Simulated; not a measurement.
## B6CN6O: single-point calculation (part 1 of 2)

B6CN6O (slab, 14 atoms in the cell), computed with DFT PBE+D3(BJ), scalar-relativistic, plane waves, PAW, PAW set soft_1, no spin polarisation.

The structure derives from a Materials Project entry.

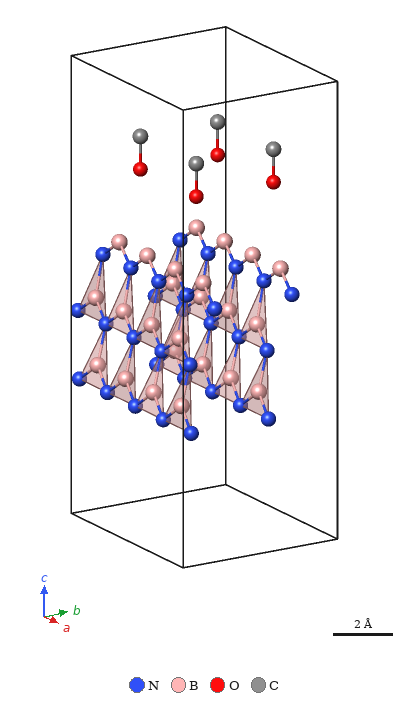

Fig. 1: The input geometry (polyhedral view of the 2 × 2 repeat of the cell, with the vacuum cut short, seen slightly off an axis; polyhedra are completed across the faces of the cell). An atom can appear more than once, as a periodic image.

**The input**
```yaml
crystal:
  lattice:
    - [5.0107822389, 0.0, 0.0]
    - [-1.2526955597, 3.3759068817, 0.0]
    - [0.0, 0.0, 23.8909408803]
  atoms:
    - { symbol: "N", position: [0.0225224603, 0.0900898411, 0.1674274789] }
    - { symbol: "N", position: [0.5225224603, 0.0900898411, 0.1674274789] }
    - { symbol: B, position: [0.2842051402, 0.136820561, 0.1969715089] }
    - { symbol: B, position: [0.7842051402, 0.136820561, 0.1969715089] }
    - { symbol: "N", position: [0.3069455752, 0.2277823008, 0.2561370403] }
    - { symbol: "N", position: [0.8069455752, 0.2277823008, 0.2561370403] }
    - { symbol: B, position: [0.0673540691, 0.2694189871, 0.2840931588] }
    - { symbol: B, position: [0.5673540691, 0.2694189871, 0.2840931588] }
    - { symbol: "N", position: [0.0866484485, 0.3466275056, 0.346690551] }
    - { symbol: "N", position: [0.5866484485, 0.3466275056, 0.346690551] }
    - { symbol: B, position: [0.343710805, 0.3748772049, 0.3742397976] }
    - { symbol: B, position: [0.843710805, 0.3748772049, 0.3742397976] }
    - { symbol: O, position: [0.718710805, 0.3748772049, 0.4956247198] }
    - { symbol: C, position: [0.718710805, 0.3748772049, 0.54376012] }
basis:
  ecutwfc: 420
kpoints:
  mp_grid: { grid: [6, 8, 1] }
hamiltonian:
  xc: pbe
  pseudopotentials: { kind: paw, paw: { folder: soft_1 } }
  dispersion: d3bj
scf:
  occupations: { method: gaussian, width: 0.05 }
output:
  forces: true
  eigenvalues: true
  write_density: true
  write_potential: true
  elf: true
  volumetric_format: npy
efield:
  axis: 3
  dipole_correction: true
  ramp_width: 0.04
```

Launch command:
```bash
dft run input.yaml --threads 1 --pin off --max-ram 3072MiB --backend cpu --events-out ev --progress --plain --runs-dir out
```

**What the program printed**
```
Engine: dft, aarch64-unknown-linux-gnu
Pseudopotentials: kind: paw
Pseudopotential: N, paw, valence charge 5, recommended cutoff 420 eV (normal), [file]
Pseudopotential: B, paw, valence charge 3, recommended cutoff 420 eV (normal), [file]
Pseudopotential: O, paw, valence charge 6, recommended cutoff 420 eV (normal), [file]
Pseudopotential: C, paw, valence charge 4, recommended cutoff 420 eV (normal), [file]
Functional definition: PBE
  parameter kappa = 0.804
  parameter beta = 0.06672455060314922
  exchange = pbe_x(kappa = kappa, mu = beta*pi^2/3)
  correlation = pbe_c(beta = beta)
Crystal: 14 atoms, lattice volume = 404.138 Å³
Basis set: ecut = 420 eV, 7855 PW (Γ), exchange–correlation on 72×50×320 points (8 copies of the dense FFT grid, shifted against one another)
Bands: 43, of which v1, the nominal top of the filled ones, is band 29 counted from 1 (28 counted from 0)
Symmetry: 1 space group operations
Space group: P1 (ITA 1), of the structure as read, at distance tolerance 7.4e-5 Å
k-points: 26 of 48 (time reversal used)
Non-local potential: N, projectors of the file, l = 0: 2, l = 1: 2, l = 2: 1
Non-local potential: B, projectors of the file, l = 0: 2, l = 1: 2, l = 2: 1
Non-local potential: O, projectors of the file, l = 0: 2, l = 1: 2, l = 2: 1
Non-local potential: C, projectors of the file, l = 0: 2, l = 1: 2, l = 2: 1
PAW form: soft (Blöchl's): semilocal exchange-correlation on the pseudo side does not see the compensation charge
PAW one-centre angular grid: N, 110 points (default); XC on 64 Gauss nodes
PAW one-centre angular grid: B, 110 points (default); XC on 64 Gauss nodes
PAW one-centre angular grid: O, 110 points (default); XC on 64 Gauss nodes
PAW one-centre angular grid: C, 110 points (default); XC on 64 Gauss nodes
Initial wavefunctions: pseudopotential atomic-orbital guess
Functional: x = pbe(κ = 0.804, μ = 0.2195149727645171), c = pbe(β = 0.06672455060314922)
SCF iter   1: F=—  HF=-4076.366738 eV  |F-HF|=—  |Δ(HF+E_count)|=         —  Δρ=1.00e-1  dr2=1.04e2  ethr=3.10e-3  p=-0.000 e·Å  D=-1.25e-6 V/Å  ΔV_dip=0.00 eV  dr2_dipole=2.41e1  V_vac-E_F(+/−)=8.54/8.54 eV  ⟨swp⟩=6.1  Hψ=5167  notcnv=0  defer=76
efield: sawtooth ramp at fractional position 0.8356 (placed from the atoms, in the widest stretch of the axis that holds none; the zero of the levels goes with the place), width 0.0400; the density the first Hamiltonian is built on has a dipole p = -0.000 e·Å; the dipole correction subtracts the counter field D = -1.25e-6 V/Å, which shifts the + side's vacuum level by +0.00 eV against the − side's; the planar-averaged density in the ramp window peaks in size at 3.0e-6 e/Å³
preconditioner: auto → Resta (q_TF=auto, 1.974 Å⁻¹)  ε∞=1.9  [insulator: Δε(μ)=3.169 eV  Ē_g=14.560 eV  σ=0.050 eV  W_gap=1.00  n_scr=56 (ndim 8)  ℏωp=13.8 eV  f_vac=0.550  D(μ)=0.00/eV (n_scr^D=0)  ε∞_Penn≈1.9  vacuum switching on, ρ_ref=1.5e-2 e/Å³]
SCF iter   2: F=—  HF=-4340.730241 eV  |F-HF|=—  |Δ(HF+E_count)|=    2.64e2  Δρ=2.91e-1  dr2=8.55e3  ethr=3.10e-3  p=2.982 e·Å  D=1.34e0 V/Å  ΔV_dip=-31.90 eV  dr2_dipole=7.42e3  V_vac-E_F(+/−)=-5.55/26.35 eV  ⟨swp⟩=28.2  Hψ=18757  notcnv=0  defer=251  recentre
preconditioner: auto → LDOS  [metal: Δε(μ)=0.032 eV  Ē_g=13.735 eV  σ=0.050 eV  W_gap=0.32  n_scr=56 (ndim 8)  ℏωp=13.3 eV  f_vac=0.568  D(μ)=4.55/eV (n_scr^D=16)  β→1.0]
SCF iter   3: F=—  HF=-4071.892068 eV  |F-HF|=—  |Δ(HF+E_count)|=    2.69e2  Δρ=8.55e-2  dr2=8.97e1  ethr=3.10e-3  p=0.039 e·Å  D=1.75e-2 V/Å  ΔV_dip=-0.42 eV  dr2_dipole=2.26e1  V_vac-E_F(+/−)=8.25/8.67 eV  ⟨swp⟩=12.0  Hψ=9942  notcnv=0  defer=173
SCF iter   4: F=—  HF=-4065.973622 eV  |F-HF|=—  |Δ(HF+E_count)|=    5.92e0  Δρ=7.17e-2  dr2=3.10e1  ethr=3.10e-3  p=0.058 e·Å  D=2.61e-2 V/Å  ΔV_dip=-0.62 eV  dr2_dipole=5.76e0  V_vac-E_F(+/−)=9.49/10.12 eV  ⟨swp⟩=5.1  Hψ=2337  notcnv=0  defer=180
SCF iter   5: F=—  HF=-4069.434614 eV  |F-HF|=—  |Δ(HF+E_count)|=    3.46e0  Δρ=9.83e-2  dr2=3.17e2  ethr=3.10e-3  p=0.187 e·Å  D=8.35e-2 V/Å  ΔV_dip=-2.00 eV  dr2_dipole=8.84e1  V_vac-E_F(+/−)=8.25/10.26 eV  ⟨swp⟩=5.1  Hψ=2731  notcnv=0  defer=178  recentre
SCF iter   6: F=—  HF=-4061.383383 eV  |F-HF|=—  |Δ(HF+E_count)|=    8.05e0  Δρ=3.80e-2  dr2=2.17e1  ethr=3.10e-3  p=0.116 e·Å  D=5.18e-2 V/Å  ΔV_dip=-1.24 eV  dr2_dipole=7.00e0  V_vac-E_F(+/−)=7.48/8.72 eV  ⟨swp⟩=5.3  Hψ=2375  notcnv=0  defer=166
SCF iter   7: F=—  HF=-4061.535710 eV  |F-HF|=—  |Δ(HF+E_count)|=   1.52e-1  Δρ=3.33e-2  dr2=5.16e1  ethr=3.10e-3  p=0.089 e·Å  D=4.01e-2 V/Å  ΔV_dip=-0.96 eV  dr2_dipole=1.79e1  V_vac-E_F(+/−)=6.38/7.34 eV  ⟨swp⟩=5.0  Hψ=2596  notcnv=0  defer=178  recentre
SCF iter   8: F=—  HF=-4061.153082 eV  |F-HF|=—  |Δ(HF+E_count)|=   3.83e-1  Δρ=5.05e-2  dr2=9.34e1  ethr=3.10e-3  p=0.072 e·Å  D=3.20e-2 V/Å  ΔV_dip=-0.76 eV  dr2_dipole=2.76e1  V_vac-E_F(+/−)=8.19/8.97 eV  ⟨swp⟩=5.0  Hψ=2132  notcnv=0  defer=179
SCF iter   9: F=—  HF=-4060.040446 eV  |F-HF|=—  |Δ(HF+E_count)|=    1.11e0  Δρ=2.11e-2  dr2=7.95e0  ethr=3.10e-3  p=0.094 e·Å  D=4.19e-2 V/Å  ΔV_dip=-1.00 eV  dr2_dipole=3.29e0  V_vac-E_F(+/−)=7.04/8.05 eV  ⟨swp⟩=4.0  Hψ=1978  notcnv=0  defer=175
SCF iter  10: F=—  HF=-4061.228901 eV  |F-HF|=—  |Δ(HF+E_count)|=    1.19e0  Δρ=3.42e-2  dr2=4.94e1  ethr=3.10e-3  p=0.134 e·Å  D=5.98e-2 V/Å  ΔV_dip=-1.43 eV  dr2_dipole=1.72e1  V_vac-E_F(+/−)=5.99/7.43 eV  ⟨swp⟩=3.3  Hψ=1388  notcnv=0  defer=177  recentre
SCF iter  11: F=—  HF=-4060.647345 eV  |F-HF|=—  |Δ(HF+E_count)|=   5.82e-1  Δρ=3.12e-2  dr2=3.81e1  ethr=3.10e-3  p=0.178 e·Å  D=7.98e-2 V/Å  ΔV_dip=-1.91 eV  dr2_dipole=1.31e1  V_vac-E_F(+/−)=5.64/7.54 eV  ⟨swp⟩=2.1  Hψ=1235  notcnv=0  defer=173
SCF iter  12: F=—  HF=-4059.860727 eV  |F-HF|=—  |Δ(HF+E_count)|=   7.87e-1  Δρ=1.91e-2  dr2=1.11e0  ethr=3.10e-3  p=0.267 e·Å  D=1.20e-1 V/Å  ΔV_dip=-2.86 eV  dr2_dipole=1.65e-1  V_vac-E_F(+/−)=5.34/8.20 eV  ⟨swp⟩=2.5  Hψ=1225  notcnv=0  defer=186
SCF iter  13: F=—  HF=-4059.766011 eV  |F-HF|=—  |Δ(HF+E_count)|=   9.47e-2  Δρ=1.29e-2  dr2=1.07e0  ethr=1.92e-3  p=0.249 e·Å  D=1.11e-1 V/Å  ΔV_dip=-2.66 eV  dr2_dipole=3.04e-1  V_vac-E_F(+/−)=5.63/8.30 eV  ⟨swp⟩=1.8  Hψ=1349  notcnv=0  defer=186
SCF iter  14: F=—  HF=-4059.723878 eV  |F-HF|=—  |Δ(HF+E_count)|=   4.21e-2  Δρ=7.11e-3  dr2=6.71e-1  ethr=1.85e-3  p=0.280 e·Å  D=1.25e-1 V/Å  ΔV_dip=-3.00 eV  dr2_dipole=1.18e-1  V_vac-E_F(+/−)=5.46/8.46 eV  ⟨swp⟩=1.3  Hψ=989  notcnv=0  defer=187
SCF iter  15: F=—  HF=-4059.708122 eV  |F-HF|=—  |Δ(HF+E_count)|=   1.58e-2  Δρ=4.79e-3  dr2=1.29e-1  ethr=1.16e-3  p=0.306 e·Å  D=1.37e-1 V/Å  ΔV_dip=-3.27 eV  dr2_dipole=1.36e-2  V_vac-E_F(+/−)=5.17/8.44 eV  ⟨swp⟩=1.3  Hψ=1162  notcnv=0  defer=186
SCF iter  16: F=—  HF=-4059.704272 eV  |F-HF|=—  |Δ(HF+E_count)|=   3.85e-3  Δρ=3.58e-3  dr2=2.13e-1  ethr=2.22e-4  p=0.311 e·Å  D=1.39e-1 V/Å  ΔV_dip=-3.33 eV  dr2_dipole=6.71e-2  V_vac-E_F(+/−)=5.12/8.45 eV  ⟨swp⟩=1.9  Hψ=1139  notcnv=0  defer=188
SCF iter  17: F=—  HF=-4059.700841 eV  |F-HF|=—  |Δ(HF+E_count)|=   3.43e-3  Δρ=1.25e-3  dr2=4.46e-2  ethr=2.22e-4  p=0.328 e·Å  D=1.47e-1 V/Å  ΔV_dip=-3.51 eV  dr2_dipole=1.52e-2  V_vac-E_F(+/−)=5.00/8.51 eV  ⟨swp⟩=1.5  Hψ=946  notcnv=0  defer=187
SCF iter  18: F=—  HF=-4059.700588 eV  |F-HF|=—  |Δ(HF+E_count)|=   2.54e-4  Δρ=6.91e-4  dr2=6.73e-3  ethr=7.69e-5  p=0.326 e·Å  D=1.46e-1 V/Å  ΔV_dip=-3.48 eV  dr2_dipole=1.89e-3  V_vac-E_F(+/−)=5.01/8.49 eV  ⟨swp⟩=1.2  Hψ=952  notcnv=0  defer=186
SCF iter  19: F=—  HF=-4059.700516 eV  |F-HF|=—  |Δ(HF+E_count)|=   7.22e-5  Δρ=5.02e-4  dr2=3.76e-3  ethr=1.16e-5  p=0.326 e·Å  D=1.46e-1 V/Å  ΔV_dip=-3.49 eV  dr2_dipole=1.01e-3  V_vac-E_F(+/−)=5.01/8.50 eV  ⟨swp⟩=1.8  Hψ=958  notcnv=0  defer=186
SCF iter  20: F=—  HF=-4059.700463 eV  |F-HF|=—  |Δ(HF+E_count)|=   5.27e-5  Δρ=1.30e-4  dr2=1.32e-4  ethr=6.48e-6  p=0.327 e·Å  D=1.47e-1 V/Å  ΔV_dip=-3.50 eV  dr2_dipole=1.60e-5  V_vac-E_F(+/−)=5.01/8.51 eV  ⟨swp⟩=1.2  Hψ=937  notcnv=0  defer=186
SCF iter  21: F=—  HF=-4059.700461 eV  |F-HF|=—  |Δ(HF+E_count)|=   1.38e-6  Δρ=5.67e-5  dr2=3.39e-5  ethr=2.28e-7  p=0.327 e·Å  D=1.47e-1 V/Å  ΔV_dip=-3.50 eV  dr2_dipole=4.72e-6  V_vac-E_F(+/−)=5.01/8.51 eV  ⟨swp⟩=1.9  Hψ=1291  notcnv=0  defer=186
SCF iter  22: F=—  HF=-4059.700610 eV  |F-HF|=—  |Δ(HF+E_count)|=   1.49e-4  Δρ=2.56e-5  dr2=6.14e-6  ethr=5.84e-8  p=0.327 e·Å  D=1.47e-1 V/Å  ΔV_dip=-3.50 eV  dr2_dipole=7.18e-7  V_vac-E_F(+/−)=5.01/8.51 eV  ⟨swp⟩=1.4  Hψ=1032  notcnv=0  defer=186
SCF iter  23: F=—  HF=-4059.700611 eV  |F-HF|=—  |Δ(HF+E_count)|=   6.82e-7  Δρ=9.19e-6  dr2=5.51e-7  ethr=1.06e-8  p=0.328 e·Å  D=1.47e-1 V/Å  ΔV_dip=-3.50 eV  dr2_dipole=1.22e-8  V_vac-E_F(+/−)=5.01/8.51 eV  ⟨swp⟩=2.3  Hψ=1303  notcnv=0  defer=186
SCF iter  24: F=—  HF=-4059.700612 eV  |F-HF|=—  |Δ(HF+E_count)|=   6.80e-7  Δρ=5.76e-6  dr2=1.67e-7  ethr=9.51e-10  p=0.327 e·Å  D=1.47e-1 V/Å  ΔV_dip=-3.50 eV  dr2_dipole=1.00e-8  V_vac-E_F(+/−)=5.01/8.51 eV  ⟨swp⟩=2.0  Hψ=1526  notcnv=0  defer=186
iter 25 met the thresholds in force, and the SCF goes on: an eigenvalue changes by 10.60 meV, over its tolerance of 10.00 meV (output.eigenvalues, Limitations)
SCF iter  25: F=-4059.700612 eV  HF=-4059.700612 eV  |F-HF|=5.13e-8  |Δ(HF+E_count)|=   8.70e-8  Δρ=2.36e-6  dr2=3.44e-8  ethr=1.72e-10  p=0.327 e·Å  D=1.47e-1 V/Å  ΔV_dip=-3.50 eV  dr2_dipole=3.65e-9  V_vac-E_F(+/−)=5.01/8.51 eV  ⟨swp⟩=29.0  Hψ=12103  notcnv=0
SCF iter  26: F=-4059.700612 eV  HF=-4059.700612 eV  |F-HF|=2.30e-8  |Δ(HF+E_count)|=   4.99e-8  Δρ=1.23e-6  dr2=8.25e-9  ethr=5.94e-11  p=0.327 e·Å  D=1.47e-1 V/Å  ΔV_dip=-3.50 eV  dr2_dipole=1.53e-10  V_vac-E_F(+/−)=5.01/8.51 eV  ⟨swp⟩=10.1  Hψ=7173  notcnv=0
SCF 1 converged in 26 iterations: F = -4059.700612 eV  dr2 = 8.25e-9
  greatest PAW one-centre occupation: 0.893 electrons in one spin orbital (limit 2), on the O atom at site 12 (counted from 0), in its partial waves of l = 0
```

Timing: a run of the PBE+D3(BJ) single point behind this (14 atoms in its input) took 3 min on one thread of Intel Xeon Platinum 8259CL (Skylake/Cascade Lake), with a peak memory of 0.74 GiB. The host was shared, and the program was a development build.
